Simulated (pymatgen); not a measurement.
# CrGa₄: powder lines when the lattice is scaled

CrGa₄ (space group Im3̄m, No. 229), a = 5.598 Å (computed by DFT). Kinematic patterns for Cu Kα radiation (1.5418 Å), computed for this cell and for copies with all axes scaled by +0.5 % and +1.0 %.

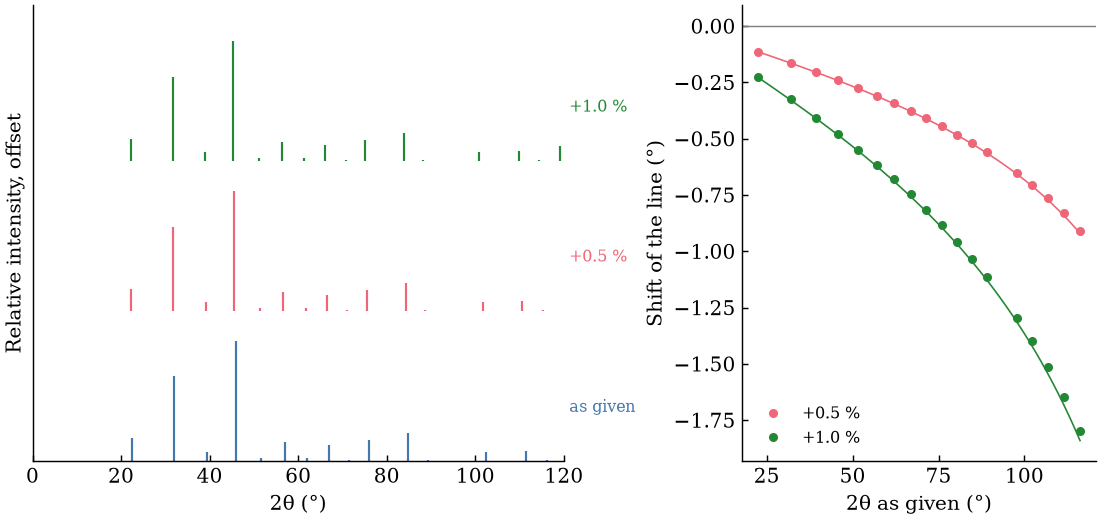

When every axis grows by 1.0 %, (110) at 22.46° moves by −0.23° and (532) at 116.19° by −1.80°. Differentiating Bragg's law gives Δ(2θ) = −2 tan θ · Δd/d (the curves on the right), so the same strain shifts lines at high angles most. That's why lattice constants are best taken from them. The structure is taken as given: this run doesn't tell whether it is the form that the compound takes at room conditions.

Wall times of the underlying runs (pymatgen, X-ray powder pattern, CrGa4): 3 runs, 2.4 to 2.5 s each, on 1 thread of Arm Neoverse N1, shared host.
